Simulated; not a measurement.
# Polarisability and absorbance of two-dimensional CdH2S2 (model structure), part 2 of 2

Aim: how much light one layer of CdH2S2 (model structure) absorbs, and at which energies. The structure is a model built here, which may or may not match a known phase.

DFT, PBE, plane-wave PAW, default files, scalar-relativistic, independent-particle optical response without local fields.

So far: The structure; Relaxation.

### Step 3. Ground state and bands

First the ground state: is it a metal or has it a gap?

This step: DFT, PBE, plane-wave PAW, default files, scalar-relativistic, ground state.

The cell differs from the one that the last finished run ended in (c 33.872 → 20.210 Å).

Contents of input.yaml:

```yaml
crystal:
  lattice:
    - [4.2121167649, 0.0, 0.0]
    - [-2.1060583825, 3.6478001221, 0.0]
    - [0.0, 0.0, 20.21]
  atoms:
    - { symbol: Cd, position: [0.3333333333, 0.6666666667, 0.5] }
    - { symbol: S, position: [0.0, 0.0, 0.5620511503] }
    - { symbol: S, position: [0.6666666667, 0.3333333333, 0.4379488497] }
    - { symbol: H, position: [0.0, 0.0, 0.6290105767] }
    - { symbol: H, position: [0.6666666667, 0.3333333333, 0.3709894233] }
kpoints:
  mp_grid: { grid: [7, 7, 1] }
  band_path:
    path:
      - [0.0, 0.0, 0.0]
      - [0.5, 0.0, 0.0]
      - [0.33333333, 0.33333333, 0.0]
      - [0.0, 0.0, 0.0]
    npoints: 20
scf:
  occupations: { method: fermi_dirac, width: 0.05 }
  n_extra_bands: 9
hamiltonian:
  xc: pbe
  pseudopotentials: { kind: paw }
output:
  forces: true
  stress: true
  populations: true
  write_bands: true
```

The run is started by

```sh
$ dft run input.yaml --threads 4 --pin off --max-ram 8192MiB --backend cpu --events-out ev --progress --plain --runs-dir out
```

Numbers of over 12 decimals in the logs are rounded to 6 here.

Output:

```text
[...]
Crystal: 5 atoms, lattice volume = 310.526 Å³
Basis set: ecut = 420 eV, 6013 PW (Γ), exchange–correlation on 60×60×288 points (8 copies of the dense FFT grid, shifted against one another)
Bands: 26, of which v1, the nominal top of the filled ones, is band 17 counted from 1 (16 counted from 0)
Symmetry: 12 space group operations
[...]
k-points: 8 of 49
[...]
SCF iter   1: F=—  HF=-10091.614094 eV  |F-HF|=—  |Δ(HF+E_count)|=         —  Δρ=1.07e-3  dr2=1.55e-2  ethr=1.77e-3  ⟨swp⟩=8.6  Hψ=1275  notcnv=0  defer=2
[...]
SCF iter   7: F=-10091.614510 eV  HF=-10091.614510 eV  |F-HF|=1.10e-8  |Δ(HF+E_count)|=   8.11e-8  Δρ=2.55e-6  dr2=3.74e-8  ethr=2.94e-10  ⟨swp⟩=12.9  Hψ=1151  notcnv=0
SCF 1 converged in 7 iterations: F = -10091.614510 eV  dr2 = 3.74e-8
[...]
NSCF: frozen V_eff on 61 k-points
SCF converged after 7 iterations
Free energy (F): -10091.614510 eV
[...]
Internal energy: -10091.614510 eV  (E = F + TS)
E sigma→0 (E₀):  -10091.614510 eV
Fermi energy:    -1.064938 eV
[...]
--- Forces (eV/Å), atoms counted from 1 ---
  atom   1  Cd     0.00000000     0.00000000     0.00000000
  atom   2  S     -0.00000000    -0.00000000    -0.00326154
  atom   3  S      0.00000000     0.00000000     0.00326154
  atom   4  H      0.00000000     0.00000000     0.00560229
  atom   5  H      0.00000000     0.00000000    -0.00560229
  max |Σ_I F_I| component: 1.85e-17 eV/Å
--- Stress (GPa, compression-positive) ---
        0.009836       0.000000       0.000000
        0.000000       0.009836       0.000000
        0.000000       0.000000       0.010647
  P = ⅓ Tr σ = 0.0101 GPa (0.101 kbar)
--- Band table (eV; the first three rows and the last of 8) ---
  k-point 0: bands = [... 13 lower, -2.8655, -2.8655, -2.5328, -2.5328, 0.0235, 1.3986, 1.8345, 2.1743, ... 5 higher]
  k-point 1: bands = [... 13 lower, -3.6695, -3.2015, -2.8373, -2.3865, 0.6335, 1.9513, 1.9828, 2.2430, ... 5 higher]
  k-point 2: bands = [... 13 lower, -4.7051, -3.6945, -3.5504, -2.2937, 1.3441, 1.9863, 2.3960, 3.1844, ... 5 higher]
  k-point 7: bands = [... 13 lower, -5.8940, -3.9889, -3.3527, -3.3234, 1.9560, 2.8227, 2.8945, 4.4141, ... 5 higher]
--- Löwdin populations: 5 sites ---
  site symbol       q [e]
     0     Cd     18.7189
     1      S      6.6313
     2      S      6.6313
     3      H      0.8499
     4      H      0.8499
  spilling = 0.009374 (of n_electrons = 34.000000)
```

Wall time 3.3 s (4 threads of Intel Xeon Platinum 8488C (Sapphire Rapids), shared host); peak memory 0.77 GiB; 12 s of CPU time.

In the SCF lines HF is the Harris–Foulkes energy and dr2 the Hartree energy of the density residual, in eV; the loop may stop once dr2 is under the threshold and the program's other checks hold. Hψ counts applications of the Hamiltonian.

Numbers from this step:

| Quantity | Value |
| --- | --- |
| free energy | -10091.6145 eV |
| Fermi energy | -1.065 eV |
| gap by band count | 2.294 eV |
| electrons | 34 |
| symmetry operations | 12 |
| gap on the k-mesh | 2.294 eV |
| gap on the path | 2.292 eV |
| least direct gap on the path | 2.556 eV |

There is a gap, 2.29 eV on the path, so no carriers' term is needed. The cell is left with forces up to 0.01 eV/Å after its relaxation.

Electronic bands along the path, in eV, zero at the Fermi level; v1 is the highest filled band, c1 the lowest empty one:

```tsv
point	v4	v3	v2	v1	c1	c2	c3	c4
Γ	-1.80	-1.80	-1.47	-1.47	1.09	2.46	2.90	3.24
M	-3.90	-3.15	-3.00	-1.20	2.26	3.39	4.04	5.22
K	-4.98	-2.67	-2.44	-2.44	3.11	3.98	3.98	5.70
Γ	-1.80	-1.80	-1.47	-1.47	1.09	2.46	2.90	3.24
```

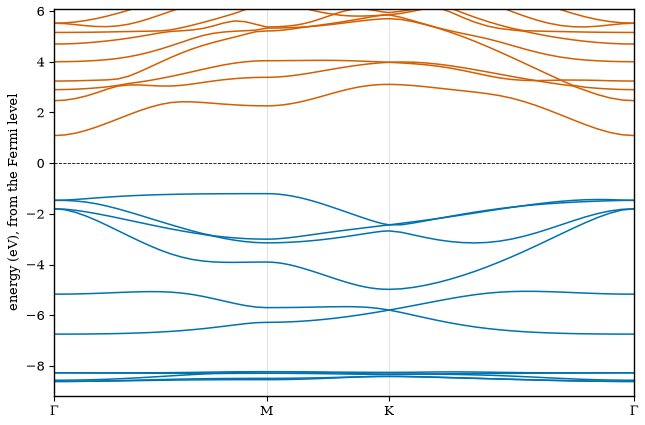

Electronic bands along the path; lines of filled and empty bands in two colours.

### Step 4. Spectrum

With the density converged, the vertical transitions are summed over the zone.

This step: DFT, PBE, plane-wave PAW, default files, scalar-relativistic, independent-particle optical response without local fields.

input.yaml, the sections that differ from step 3:

```yaml
kpoints:
  mp_grid: { grid: [7, 7, 1] }
scf:
  occupations: { method: fixed }
output:
  optics:
    e_range: [0, 12]
    de: 0.05
    sigma: 0.05
    nscf_kmesh: { grid: [12, 12, 1] }
    bands: { spectra_wanted_up_to: 12 }
# crystal, hamiltonian: as in step 3
```

Output:

```text
[...]
Crystal: 5 atoms, lattice volume = 310.526 Å³
Basis set: ecut = 420 eV, 6013 PW (Γ)
Bands: 22, of which v1, the nominal top of the filled ones, is band 17 counted from 1 (16 counted from 0)
Symmetry: 12 space group operations
[...]
k-points: 8 of 49
[...]
SCF iter   1: F=—  HF=-10091.614851 eV  |F-HF|=—  |Δ(HF+E_count)|=         —  Δρ=1.02e-3  dr2=1.53e-2  ethr=1.77e-3  ⟨swp⟩=5.1  Hψ=797  notcnv=0  defer=16
[...]
SCF iter  10: F=-10091.614580 eV  HF=-10091.614580 eV  |F-HF|=3.64e-12  |Δ(HF+E_count)|=  1.95e-10  Δρ=2.34e-8  dr2=1.38e-12  ethr=1.00e-12  ⟨swp⟩=11.6  Hψ=846  notcnv=0
SCF 1 converged in 10 iterations: F = -10091.614580 eV  dr2 = 1.38e-12
[...]
output.optics: what the bands over the 58 summed would add to eps1, eps2 and the energy-loss function is held between a lower and an upper bound (8 Lanczos steps). eps1, eps2 and their loss function (loss_summed_bands) are given on every row as the summed bands alone make them. Along an axis, on a row where the two bounds hold the loss function to about 1 % of the greater of itself and 0.5 % of |1/eps|, its cell (loss_completed) is given, with the completed eps1 and eps2 that it is formed of (a cell that is left empty reads nan in the table and null in the record). The two bounds hold it so along every axis on all 241 rows up to 12.000 eV. [rest of the remark cut]
SCF converged after 10 iterations
Free energy (F): -10091.614580 eV
[...]
Internal energy: -10091.614580 eV  (E = F + TS)
E sigma→0 (E₀):  -10091.614580 eV
Fermi energy:    -2.270535 eV
[...]
--- Band table (eV; the first three rows and the last of 8) ---
  k-point 0: bands = [... 13 lower, -2.8657, -2.8657, -2.5330, -2.5330, 0.0234, 1.3984, 1.8349, 2.1707, ... 1 higher]
  k-point 1: bands = [... 13 lower, -3.6697, -3.2017, -2.8375, -2.3867, 0.6334, 1.9512, 1.9831, 2.2417, ... 1 higher]
  k-point 2: bands = [... 13 lower, -4.7053, -3.6947, -3.5506, -2.2939, 1.3440, 1.9864, 2.3963, 3.1825, ... 1 higher]
  k-point 7: bands = [... 13 lower, -5.8942, -3.9891, -3.3528, -3.3236, 1.9559, 2.8229, 2.8947, 4.4136, ... 1 higher]
```

The job ended after 20 s (4 threads; peak memory 1.3 GiB; 71 s of CPU time).

This step gave:

```
static polarisability along x                         : 1.934 Å
onset (0.5 % absorbance, or the direct gap if higher) : 2.641 eV
strongest absorbance peak                             : 5.249 eV
peak absorbance                                       : 20.38 %
least direct gap on the mesh                          : 2.556 eV
bands summed                                          : 58
spectra valid up to                                   : 16.48 eV
program's estimate of the k-sum error in Im epsilon   : 0.05 %
electrons in the f-sum                                : 15.12
```

The absorbance of the free sheet, E ∥ x or y has structure finer than the step of the table below, so its rows give means over 0.5 eV, whole bins alone (the curve runs from 0 to 12 eV). Peaks (eV: height): 5.25: 20.4, 6.45: 11.2, 7.00: 11.9, 9.55: 9.54, 11.80: 8.97.

Table of absorbance of the free sheet, E ∥ x or y by photon energy; means over each step:

```tsv
photon energy (eV)	absorbance of the free sheet, E ∥ x or y (%)
2.0	0
2.5	0.202
3.0	2.14
3.5	2.33
4.0	3.69
4.5	7.85
5.0	10.1
5.5	10.4
6.0	5.55
6.5	8.04
7.0	10.0
7.5	7.75
8.0	8.38
8.5	8.07
9.0	8.05
9.5	6.78
10.0	6.20
10.5	5.66
11.0	4.71
11.5	7.03
```

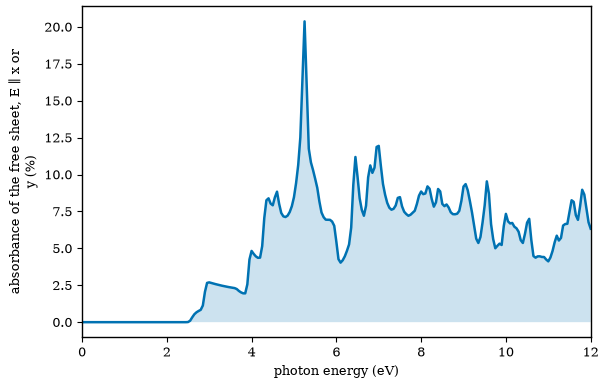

Absorbance of the free sheet, E ∥ x or y against photon energy.

The Im polarisability per area, E ∥ x or y has structure finer than the step of the table below, so its rows give means over 0.5 eV, whole bins alone (the curve runs from 0 to 12 eV). Peaks (eV: height): 5.25: 7.78, 6.45: 3.08, 6.95: 3.06.

Table of Im polarisability per area, E ∥ x or y by photon energy; means over each step:

```tsv
photon energy (eV)	Im polarisability per area, E ∥ x or y (Å)
2.0	0
2.5	0.120
3.0	1.14
3.5	1.08
4.0	1.50
4.5	2.99
5.0	3.58
5.5	3.42
6.0	1.55
6.5	2.13
7.0	2.52
7.5	1.76
8.0	1.80
8.5	1.63
9.0	1.53
9.5	1.21
10.0	1.04
10.5	0.901
11.0	0.706
11.5	1.03
```

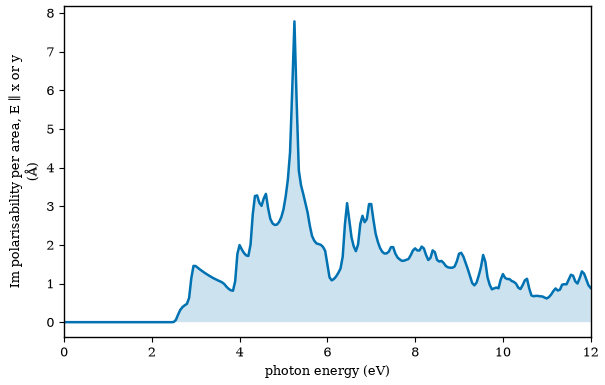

Im polarisability per area, E ∥ x or y against photon energy.

The Re polarisability per area, E ∥ x or y by photon energy:

```tsv
photon energy (eV)	Re polarisability per area, E ∥ x or y (Å)
0.0	1.93
0.5	1.95
1.0	2.01
1.5	2.12
2.0	2.32
2.5	2.84
3.0	2.94
3.5	2.52
4.0	3.26
4.5	2.54
5.0	2.81
5.5	-0.807
6.0	-0.433
6.5	0.169
7.0	-0.310
7.5	-0.329
8.0	-0.109
8.5	-0.557
9.0	-0.321
9.5	-0.200
10.0	-0.424
10.5	-0.454
11.0	-0.261
11.5	-0.0592
12.0	-0.527
```

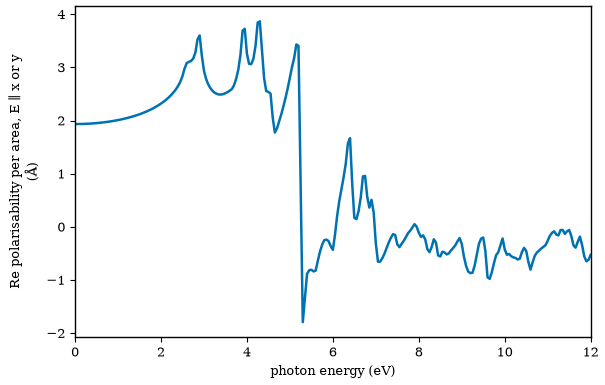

Re polarisability per area, E ∥ x or y against photon energy.

### Step 5. Static response with local fields

A static field by perturbation theory: the induced potential is included, and the Born charges come with it.

This step: DFT, PBE, plane-wave PAW, default files, scalar-relativistic, static field response by perturbation theory with local fields.

input.yaml, the sections that differ from step 4:

```yaml
crystal:
  lattice:
    - [4.2121167649, 0.0, 0.0]
    - [-2.1060583825, 3.6478001221, 0.0]
    - [0.0, 0.0, 20.21]
  atoms:
    - { symbol: Cd, position: [0.3333333333, 0.6666666667, 0.5] }
    - { symbol: S, position: [0.0, 0.0, 0.5620511503] }
    - { symbol: S, position: [0.6666666667, 0.3333333333, 0.4379488497] }
    - { symbol: H, position: [0.0, 0.0, 0.6290105767] }
    - { symbol: H, position: [0.6666666667, 0.3333333333, 0.3709894233] }
  periodic: [true, true, false]
dielectric: {}
# kpoints, scf, hamiltonian: as in step 4
# output: removed
```

Output:

```text
[...]
Warning: crystal.symmetry: narrowed to the stabiliser of the run's FFT grids — unitary ops 12 → 6. A dielectric: run reduces its k-points by its symmetry operations and, unless it solves one direction alone, fills in the field directions that it does not solve by them, which is exact only for operations that map its FFT grids onto themselves: under any other, a row that it fills in would bear another direction's share of the grids' error, or an atom's Born charges a like atom's. Excluded: 6 operations. The run can therefore solve more perturbations, solve them on more k-points, or both, and cost more. [rest of the remark cut]
[...]
Crystal: 5 atoms, lattice volume = 525.931 Å³
Basis set: ecut = 420 eV, 10189 PW (Γ), exchange–correlation on 60×60×480 points (8 copies of the dense FFT grid, shifted against one another)
Bands: 22, of which v1, the nominal top of the filled ones, is band 17 counted from 1 (16 counted from 0)
Symmetry: 12 space group operations
k-points: 16 of 49 (irreducible under 2 space group operations, time reversal used)
[...]
SCF iter   1: F=—  HF=-10091.614360 eV  |F-HF|=—  |Δ(HF+E_count)|=         —  Δρ=8.13e-4  dr2=1.51e-2  ethr=1.77e-3  ⟨swp⟩=6.6  Hψ=1760  notcnv=0  defer=43
[...]
SCF iter  10: F=-10091.614503 eV  HF=-10091.614503 eV  |F-HF|=3.64e-11  |Δ(HF+E_count)|=   1.62e-9  Δρ=3.05e-8  dr2=4.67e-12  ethr=1.00e-12  ⟨swp⟩=18.8  Hψ=2144  notcnv=0
SCF 1 converged in 10 iterations: F = -10091.614503 eV  dr2 = 4.67e-12
[...]
DFPT response loops at Γ: preconditioner auto → none (the input reference at scf.mixing.eps_inf says where Resta's filter doesn't serve); β = 0.50; Broyden in place of MSR1
── the response to a field inside a basis, on 8×8×1 k-points: an SCF that follows is theirs, and a resumed run solves both again ──
Bands: 18, of which v1, the nominal top of the filled ones, is band 17 counted from 1 (16 counted from 0)
k-points: 20 of 64 (irreducible under 2 space group operations, time reversal used)
[...]
Eigensolver: Dense (20 Hₖ)
SCF iter   1: F=—  HF=-10091.608010 eV  |F-HF|=—  |Δ(HF+E_count)|=         —  Δρ=8.22e-5  dr2=6.83e-6  ethr=1.00e-1
[...]
SCF iter   4: F=-10091.608018 eV  HF=-10091.608018 eV  |F-HF|=1.62e-9  |Δ(HF+E_count)|=   6.44e-8  Δρ=9.92e-7  dr2=3.23e-9  ethr=6.33e-10
SCF 1 converged in 4 iterations: F = -10091.608018 eV  dr2 = 3.23e-9
[...]
SCF converged after 10 iterations
Free energy (F): -10091.614503 eV
[...]
Internal energy: -10091.614503 eV  (E = F + TS)
E sigma→0 (E₀):  -10091.614503 eV
Fermi energy:    -4.828232 eV
[...]
--- Band table (eV; the first three rows and the last of 16) ---
  k-point 0: bands = [... 13 lower, -5.4234, -5.4234, -5.0907, -5.0907, -2.5343, -1.1594 (-1.1594°), -0.7337 (-0.7337°), -0.3610, ... 1 higher]
  k-point 1: bands = [... 13 lower, -6.2274, -5.7594, -5.3952, -4.9444, -1.9244, -0.6087 (-0.6088°), -0.5804 (-0.5805°), -0.3049, ... 1 higher]
  k-point 2: bands = [... 13 lower, -7.2630, -6.2524, -6.1083, -4.8516, -1.2137, -0.5712 (-0.5712°), -0.1643 (-0.1643°), 0.6337, ... 1 higher]
  k-point 15: bands = [... 13 lower, -7.7871, -6.7533, -5.9527, -5.2012, -0.9560, -0.1786 (-0.1786°), 0.1359 (0.1359°), 1.2014, ... 1 higher]
  ° read free of the cell's end (the report's vacuum.weakly_bound_levels)
--- Dielectric response (ions clamped): 3 representative field directions + reference, inside a basis on a mesh of 64 k-points (Σ response iterations 15) ---
  ε∞ (high-frequency dielectric tensor):
        1.667044    -0.000000    -0.000000
       -0.000000     1.667044     0.000000
       -0.000000     0.000000     1.133592
  α∞ (the layer's polarisability for a field applied outside it; Å, Gaussian; ε∞ is over the cell's 34.229 Å):
        1.816943    -0.000000    -0.000000
       -0.000000     1.816943     0.000000
       -0.000000     0.000000     0.363887
  Born effective charges Z* (e; rows j = field, columns β = displacement):
    site 0:
         2.79309   -0.00000    0.00000
        -0.00000    2.79309   -0.00000
         0.00000   -0.00000    0.42251
    site 1:
        -1.26309    0.00000   -0.00000
         0.00000   -1.26309   -0.00000
        -0.00000    0.00000   -0.20184
    site 2:
        -1.26309    0.00000   -0.00000
         0.00000   -1.26309   -0.00000
        -0.00000    0.00000   -0.20184
    site 3:
        -0.13345    0.00000   -0.00000
         0.00000   -0.13345    0.00000
        -0.00000    0.00000   -0.00941
    site 4:
        -0.13345    0.00000   -0.00000
         0.00000   -0.13345    0.00000
        -0.00000    0.00000   -0.00941
  Z* charge neutrality: 3.103e-3 e pre-enforcement
  solved inside a basis spanned on kpoints, on 8×8×1 k-points, its susceptibility summed on 12×12×1: ε∞ is read to err by 3.1e-3, Z* by 2.2e-2 e (field_mesh: kpoints solves on kpoints); Z* is corrected for what the basis lacks
```

Wall time 41 s (4 threads); peak memory 1.6 GiB.

Numbers from this step:

| Item | Value |
| --- | --- |
| static polarisability along x | 1.817 Å |

Polarisability per area with local fields (Å):

```
1.82 0.00 0.00
0.00 1.82 0.00
0.00 0.00 0.36
```

Diagonal elements. Born, by row:

```tsv
atom	Z*xx (e)	Z*yy (e)	Z*zz (e)
Cd1	2.793	2.793	0.423
S2	-1.263	-1.263	-0.202
S3	-1.263	-1.263	-0.202
H4	-0.133	-0.133	-0.009
H5	-0.133	-0.133	-0.009
```

The principal values of the polarisability per area with local fields are 0.36, 1.82 and 1.82 Å.

### Step 6. Summary of results

```yaml
gap_on_the_path: 2.29 eV
least_direct_gap_on_the_path: 2.56 eV
static_polarisability_along_x: 1.93 Å
onset_0p5_absorbance_or_the_direct_gap_if_higher: 2.64 eV
strongest_absorbance_peak: 5.25 eV
peak_absorbance: 20.4 %
static_polarisability_along_x_static_response_with_local_fields: 1.82 Å
```

**Reading.** At this level (PBE, independent particles) the CdH2S2 sheet has a static in-plane polarisability of 1.93 Å (1.82 Å with local fields) and absorbs 0.0 % of green light at normal incidence. The gap is indirect (2.29 eV), so absorption without phonons can begin only at the direct gap of 2.56 eV. In the base run the highest peak of the absorbance is 20.4 % of normally incident light, at 5.25 eV (E ∥ x, up to 12 eV). With local fields and the functional's kernel the static response is 1.82 against 1.93 for independent particles (-6 %). In the base spectrum excitons and phonon-assisted transitions are missing, and so are local fields; PBE gaps are as a rule too small, which pulls the onset down and the polarisability up. In the base run ε includes the program's bounded estimate of what the bands above those summed add. In the base run the cell is 20.2 Å high, and the in-plane polarisability is (ε − 1) times that height over 4π; a run in another cell uses its own height.

[Logs are printed without paths, hosts, clocks, repeated set-up lines and the standing remarks that a program may print on its own settings, such as how far it seeks lower states.]

[Hosts, paths, dates, database ids (printed as entryN), source tags and the programs' standing remarks are cut or masked in the printed files.]
